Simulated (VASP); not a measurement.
## MnAs: structure and properties in VASP

How well does r2SCAN reproduce what experiment finds for MnAs? The cell is relaxed first, and properties follow on it. The steps: magnetic order: ferromagnetic, magnetic order: antiferromagnetic within the cell, magnetic order: antiferromagnetic, q = (0, 0, 1/2), magnetic order: antiferromagnetic, q = (1/2, 1/2, 1/2), magnetic order: antiferromagnetic, q = (1/2, 1/2, 0), the orders side by side, full relaxation (r2SCAN), density, ELF and potential (r2SCAN), band structure (r2SCAN), density of states (r2SCAN), vibrations at Γ (r2SCAN), volume scan with r2SCAN and fit for r2SCAN. Left out of this account: 1 further run (relaxation: it shows nothing beyond the runs told). The start is a cell from a database of measured crystal structures.

Main program and level: VASP 6.6.1; r2SCAN, spin-polarised from a ferromagnetic start; plane waves and PAW (Mn_pv, As), in the first sound run; inputs show where later runs differ.

Experimental background.

For MnAs, hexagonal NiAs-type (alpha) (phase-pure powder from solid-state synthesis, 298 K), “Local Symmetry Deviation from the Average Structure of MnAs Revealed by Pair Distribution Function” (2024, pmc:11337163) gives, by synchrotron powder XRD, Rietveld: lattice constant a (a of hexagonal cell) 3.72132 ± 3e-05 Å [room-temperature average structure; PDF shows local orthorhombic distortion]; lattice constant c (c of hexagonal cell) 5.70548 ± 2e-05 Å [room-temperature average structure; PDF shows local orthorhombic distortion].

For MnAs, hexagonal NiAs-type (stoichiometric single crystal from earlier work, 0 K), “Tunable Second-Order Structural Transition in As-Deficient MnAs” (2024, arxiv:2408.07781) quotes earlier work: moment of Mn (saturation moment per Mn at 0 K, earlier single crystal) 3.4 ± 0.03 μB [literature value quoted from ref. [15]; 0 K value is necessarily extrapolated].

The database entry behind the starting cell differs from later determinations by our own check (0.1 to 0.3 % short, probably kX units), so it need not match the best structure at ambient conditions.

## Step 1: Starting point

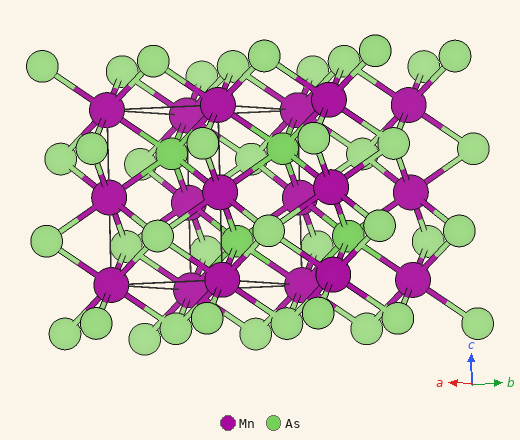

Start, viewed from a free direction; manganese purple, arsenic green. 1×2×1 cells are drawn. Some periodic images of atoms are drawn too.

## Step 2: Magnetic order: ferromagnetic

The properties of a magnet depend on its order, so a few collinear patterns are compared first on the cell as listed, beginning with all moments parallel. r2SCAN adds the kinetic-energy density, costs more than a GGA and is run with LASPH.

Input file INCAR:

```
SYSTEM = MnAs
PREC = Accurate
ENCUT = 400
EDIFF = 1E-06
NELM = 100
ISMEAR = 0
SIGMA = 0.05
LREAL = .FALSE.
ALGO = Normal
METAGGA = R2SCAN
LASPH = .TRUE.
NBANDS = 31
ISPIN = 2
MAGMOM = 4 4 0 0
LMAXMIX = 4
LORBIT = 11
LWAVE = .FALSE.
LCHARG = .FALSE.
KPAR = 8
ISIF = 2
```

Input file POSCAR:

```
MnAs
1.0
    3.7100000000      0.0000000000      0.0000000000
   -1.8550000000      3.2129542480      0.0000000000
    0.0000000000      0.0000000000      5.6910000000
Mn As
2 2
Direct
    0.0000000000      0.0000000000      0.0000000000
    0.0000000000      0.0000000000      0.5000000000
    0.3333333333      0.6666666667      0.2500000000
    0.6666666667      0.3333333333      0.7500000000
```

Input file KPOINTS:

```
Automatic mesh
0
Gamma
7 7 4
0 0 0
```

The projector-augmented-wave data sets are Mn_pv and As (PBE family, release 64).

Run with:

```console
> mpirun -np 8 vasp_std
```

Output:

```text
[banner, memory and clock lines left out]
running    8 mpi-ranks, on    1 nodes
 distrk:  each k-point on    1 cores,    8 groups
 distr:  one band on    1 cores,    1 groups

 POSCAR found type information on POSCAR MnAs
 POSCAR found :  2 types and       4 ions
|                                                                             |
|           W    W    AA    RRRRR   N    N  II  N    N   GGGG   !!!           |
|           W    W   A  A   R    R  NN   N  II  NN   N  G    G  !!!           |
|           W    W  A    A  R    R  N N  N  II  N N  N  G       !!!           |
|           W WW W  AAAAAA  RRRRR   N  N N  II  N  N N  G  GGG   !            |
|           WW  WW  A    A  R   R   N   NN  II  N   NN  G    G                |
|           W    W  A    A  R    R  N    N  II  N    N   GGGG   !!!           |
|                                                                             |
|     For optimal performance we recommend to set                             |
|       NCORE = 2 up to number-of-cores-per-socket                            |
|     NCORE specifies how many cores store one orbital (NPAR=cpu/NCORE).      |
|     This setting can greatly improve the performance of VASP for DFT.       |
|     The default, NCORE=1 might be grossly inefficient on modern             |
|     multi-core architectures or massively parallel machines. Do your        |
|     Unfortunately you need to use the default for GW and RPA                |
|     calculations (for HF NCORE is supported but not extensively tested      |
|     yet).                                                                   |
|                                                                             |

|                                                                             |
|               ----> ADVICE to this user running VASP <----                  |
|                                                                             |
|     You enforced a specific xc type in the INCAR file but a different       |
|     [... a line on the potential file left out ...]
|     I HOPE YOU KNOW WHAT YOU ARE DOING!                                     |
|                                                                             |

 LDA part: xc-table for (None), standard interpolation
 POSCAR, INCAR and KPOINTS ok, starting setup
 FFT: planning ... GRIDC
 FFT: planning ... GRID_SOFT
 FFT: planning ... GRID
 WAVECAR not read
 entering main loop
       N       E                     dE             d eps       ncg     rms          rms(c)
DAV:   1     0.280452117924E+03    0.28045E+03   -0.17417E+04  3232   0.108E+03
DAV:   2    -0.510731041574E+02   -0.33153E+03   -0.31460E+03  3053   0.337E+02
DAV:   3    -0.688136052979E+02   -0.17741E+02   -0.17453E+02  3531   0.878E+01
DAV:   4    -0.690743293935E+02   -0.26072E+00   -0.26053E+00  3186   0.106E+01
DAV:   5    -0.690783000191E+02   -0.39706E-02   -0.39706E-02  3516   0.139E+00    0.180E+01
DAV:   6    -0.623974801720E+02    0.66808E+01   -0.25992E+01  3249   0.570E+01    0.203E+01
DAV:   7    -0.605706975615E+02    0.18268E+01   -0.65624E+00  3284   0.295E+01    0.687E+00
DAV:   8    -0.608228709533E+02   -0.25217E+00   -0.40632E-01  3333   0.443E+00    0.434E+00
DAV:   9    -0.607846508290E+02    0.38220E-01   -0.19343E-01  3211   0.353E+00    0.194E+00
DAV:  10    -0.608338309512E+02   -0.49180E-01   -0.46182E-02  3207   0.166E+00    0.101E+00
DAV:  11    -0.608471664729E+02   -0.13336E-01   -0.16999E-02  3294   0.106E+00    0.194E-01
DAV:  12    -0.608475778552E+02   -0.41138E-03   -0.16206E-03  3137   0.253E-01    0.103E-01
DAV:  13    -0.608475787165E+02   -0.86121E-06   -0.10653E-04  3450   0.691E-02    0.395E-02
DAV:  14    -0.608475739822E+02    0.47343E-05   -0.24127E-05  3144   0.362E-02    0.220E-02
DAV:  15    -0.608475995290E+02   -0.25547E-04   -0.33074E-06  3075   0.137E-02    0.886E-03
DAV:  16    -0.608475999451E+02   -0.41613E-06   -0.11150E-06  1862   0.814E-03
   1 F= -.60847600E+02 E0= -.60846002E+02  d E =-.319672E-02  mag=     7.2633
```

Wall time 30 s (8 MPI ranks of Intel Xeon Platinum 8259CL at 2.50GHz (Skylake/Cascade Lake), shared host); peak memory 1.7 GiB.

Lines that name or quote the potential files are left out of all logs, and their timing lines are given in words.

OUTCAR, selected parts (step 2):

```text
ion  position               nearest neighbor table
   1  0.000  0.000  0.000-   3 2.57   4 2.57   3 2.57   4 2.57   4 2.57   3 2.57   2 2.85   2 2.85

  LATTYP: Found a hexagonal cell.
 ALAT       =     3.7100000000
 C/A-ratio  =     1.5339622642

 Subroutine GETGRP returns: Found 24 space group operations
 (whereof 12 operations were pure point group operations)

The static configuration has the point symmetry D_3d.
 The point group associated with its full space group is D_6h.

 Found     24 irreducible k-points:

   k-points           NKPTS =     24   k-points in BZ     NKDIM =     24   number of bands    NBANDS=     31

   dimension x,y,z NGX =    24 NGY =   24 NGZ =   40
   dimension x,y,z NGXF=    48 NGYF=   48 NGZF=   80

   ENCUT  =  400.0 eV  29.40 Ry    5.42 a.u.   6.05  6.05  9.28*2*pi/ulx,y,z

   NELECT =      36.0000    total number of electrons

 k-points in reciprocal lattice and weights: Automatic mesh
   0.00000000  0.00000000  0.00000000       0.005
   0.14285714  0.00000000  0.00000000       0.031
   0.28571429  0.00000000  0.00000000       0.031
   0.42857143  0.00000000  0.00000000       0.031
   0.14285714  0.14285714  0.00000000       0.031
   0.28571429  0.14285714  0.00000000       0.061
   0.42857143  0.14285714  0.00000000       0.031
   0.28571429  0.28571429  0.00000000       0.031
   0.00000000  0.00000000  0.25000000       0.010
[...]
0.42857143  0.14285714  0.50000000       0.031
   0.28571429  0.28571429  0.50000000       0.031

 average (electrostatic) potential at core
       1 -73.5591       2 -73.5591       3 -52.2651       4 -52.2651

 E-fermi :   7.0006

 spin component 1
 k-point     1 :       0.0000    0.0000    0.0000
  band No.  band energies     occupation
    ...
     15       3.2518      1.00000
     16       3.2521      1.00000
     17       4.0666      1.00000
     18       4.0667      1.00000
     19       5.3994      1.00000
     20       7.3398      0.00000
     21       7.3398      0.00000
     22       8.3622      0.00000
     23       9.4378      0.00000
     24       9.4378      0.00000
    ...

 k-point     2 :       0.1429    0.0000    0.0000
  band No.  band energies     occupation
    ...
     17       3.9760      1.00000
     18       4.0591      1.00000
     19       5.3519      1.00000
     20       5.9093      1.00000
     21       6.8122      1.00000
     22       8.1509      0.00000
     23       8.5885      0.00000
     24       9.4798      0.00000
     25      12.0860      0.00000
     26      13.4671      0.00000
    ...

 k-point     3 :       0.2857    0.0000    0.0000
  band No.  band energies     occupation
    ...
     18       4.0425      1.00000
     19       4.4540      1.00000
     20       5.1474      1.00000
     21       5.7370      1.00000
     22       6.6315      1.00000
     23       8.4692      0.00000
     24       9.6277      0.00000
     25      11.7848      0.00000
     26      12.8056      0.00000
     27      13.0235      0.00000
    ...

 k-point     4 :       0.4286    0.0000    0.0000
  band No.  band energies     occupation
    ...
     18       3.9356      1.00000
     19       4.0305      1.00000
     20       4.5283      1.00000
     21       4.7691      1.00000
     22       5.7117      1.00000
     23       7.5967      0.00000
     24       9.7454      0.00000
     25      11.5846      0.00000
     26      12.0083      0.00000
     27      12.7230      0.00000
    ...

 k-point     5 :       0.1429    0.1429    0.0000
  band No.  band energies     occupation
    ...
     17       3.8833      1.00000
     18       4.0403      1.00000
     19       4.7030      1.00000
     20       5.2505      1.00000
     21       5.6046      1.00000
     22       8.1746      0.00000
     23       8.3050      0.00000
     24       8.6487      0.00000
     25      12.6744      0.00000
     26      13.4942      0.00000
    ...

 k-point     6 :       0.2857    0.1429    0.0000
  band No.  band energies     occupation
    ...
     18       3.9310      1.00000
     19       4.0243      1.00000
     20       4.6317      1.00000
     21       4.9832      1.00000
     22       6.7336      1.00000
     23       7.9012      0.00000
     24       8.2950      0.00000
     25      11.1452      0.00000
     26      12.9278      0.00000
     27      13.9699      0.00000
    ...

  Total        0.8534541      0.8534541      0.5326156      0.0000000     -0.0000000      0.0000000
  in kB       20.1568980     20.1568980     12.5793285      0.0000000     -0.0000000      0.0000000
  external PRESSURE =      17.6310415 kB  Pullay stress =       0.0000000 kB

  energy-cutoff  :      400.00
  volume of cell :       67.84
      direct lattice vectors                 reciprocal lattice vectors
     3.710000000  0.000000000  0.000000000     0.269541779  0.155620019  0.000000000
    -1.855000000  3.212954248  0.000000000     0.000000000  0.311240037  0.000000000
     0.000000000  0.000000000  5.691000000     0.000000000  0.000000000  0.175716043

 POSITION                                       TOTAL-FORCE (eV/Angst)
 -----------------------------------------------------------------------------------
      0.00000      0.00000      0.00000         0.000000      0.000000     -0.000000
      0.00000      0.00000      2.84550         0.000000      0.000000     -0.000000
     -0.00000      2.14197      1.42275        -0.000000     -0.000000      0.000000
      1.85500      1.07098      4.26825         0.000000      0.000000     -0.000000
 -----------------------------------------------------------------------------------
    total drift:                               -0.000000      0.000000      0.000000

  FREE ENERGIE OF THE ION-ELECTRON SYSTEM (eV)
  ---------------------------------------------------
  free  energy   TOTEN  =       -60.8475999451 eV

  energy  without entropy=      -60.8444032210  energy(sigma->0) =      -60.84600158

 total charge
# of ion       s       p       d       tot
------------------------------------------
    1        0.301   6.254   4.987  11.542
    2        0.301   6.254   4.987  11.542
    3        1.236   1.588   0.045   2.869
    4        1.236   1.588   0.045   2.869
--------------------------------------------------
tot          3.073  15.684  10.064  28.821

 magnetization (x)
# of ion       s       p       d       tot
------------------------------------------
    1        0.042   0.035   3.657   3.733
    2        0.042   0.035   3.657   3.733
    3        0.020  -0.192   0.010  -0.162
    4        0.020  -0.192   0.010  -0.162
--------------------------------------------------
tot          0.124  -0.315   7.333   7.142

[... 6 further parts left out ...]
```

The k-mesh is coarse for a metal. The PAW data sets were made with PBE, which is usual practice but a small mismatch for other functionals.

Numbers from this step:

| Property | Result |
| --- | --- |
| SCF cycles | 16 |
| electrons | 36 |
| bands | 31 |
| irreducible k-points | 24 |
| symmetry operations | 24 |
| free energy (TOTEN) | -60.8476 eV |
| energy at zero smearing | -60.8460 eV |
| Fermi energy | 7.001 eV |
| pressure | 1.763 GPa |
| moment of the cell, from the last line of the log | 7.263 μB |
| metallic | yes |

Spin moment in the PAW sphere by atom:

```
atom  spin moment in the PAW sphere (μB)
 Mn1                                3.73
 Mn2                                3.73
 As3                               -0.16
 As4                               -0.16
```

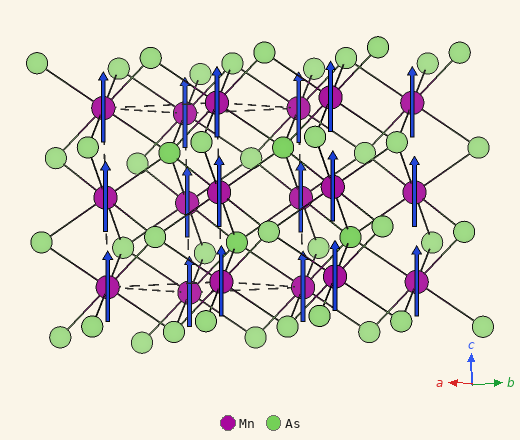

Spin moment in the PAW sphere as arrows, the longest 3.73 μB. Up and down stand for the sign. Arrows give size and sign along the axis of quantisation, drawn up and down the page. 1×2×1 cells are drawn. Some periodic images of atoms are drawn too.

The run ends ferromagnetic with a largest moment of 3.73 μB, and the mesh shows no gap.

(Continued in part 2 of 9.)

[Lines on the potential files, build, host, timing and source positions are cut from VASP's logs without a mark.]

[Logs are printed without paths, hosts, clocks, repeated set-up lines and the standing remarks that a program may print on its own settings, such as how far it seeks lower states.]

[Hosts, paths, dates, database ids (printed as entryN), source tags and the programs' standing remarks are cut or masked in the printed files.]

[A measured line is paired with the nearest computed mode of its activity, which favours agreement.]

[In band tables of VASP the shares of atoms and orbitals are scaled to a sum of 1 inside the atoms' spheres.]
